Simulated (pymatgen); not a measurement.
# From powder lines to a crystal structure

A compound of lithium and oxygen in the ratio 2 : 1, with a density of 2.03 g/cm³, gives this powder pattern with Mo Kα radiation (0.7107 Å). What is its structure?

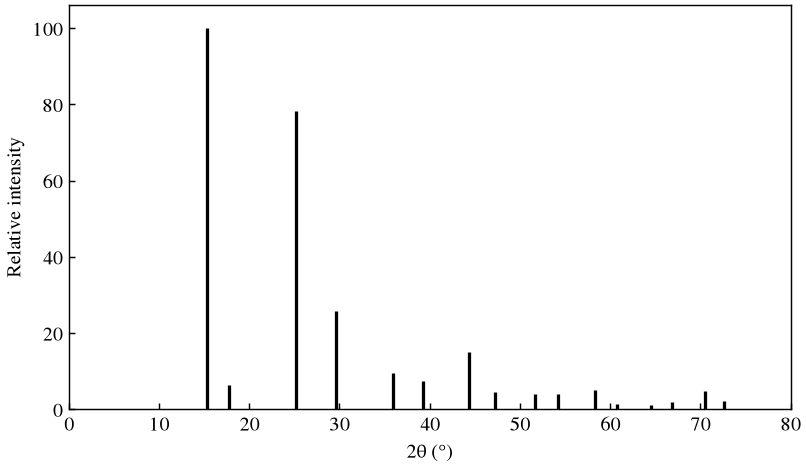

## Solution

1. With Mo Kα radiation (0.7107 Å) the first seven lines stand at 2θ = 15.35°, 17.74°, 25.19°, 29.63°, 35.92°, 39.27° and 44.38°. Their sin² θ stand to each other as 3, 4, 8, 11, 16, 19 and 24, sums of three squares. Only lines with all indices odd or all even occur, so the lattice is face-centred cubic, with a = 4.609 Å.
2. A formula unit weighs 29.9 g/mol. With the density of 2.03 g/cm³ the cell holds ρa³N_A/M = 4.00 of them, so four.
3. The four oxygen atoms take the points of the face-centred lattice. Eight lithium atoms fit where a cubic cell has eight equal places of high symmetry, at the quarters of its diagonals.

Li₂O has the fluorite structure with the places of metal and nonmetal exchanged (antifluorite), space group Fm3̄m, a = 4.610 Å. Each lithium atom has four oxygen neighbours at √3a/4 = 2.00 Å. (The pattern is a simulation.)

Run time: 1.9 s on 1 thread of Arm Neoverse V1, shared host (pymatgen, X-ray powder pattern, Li2O).
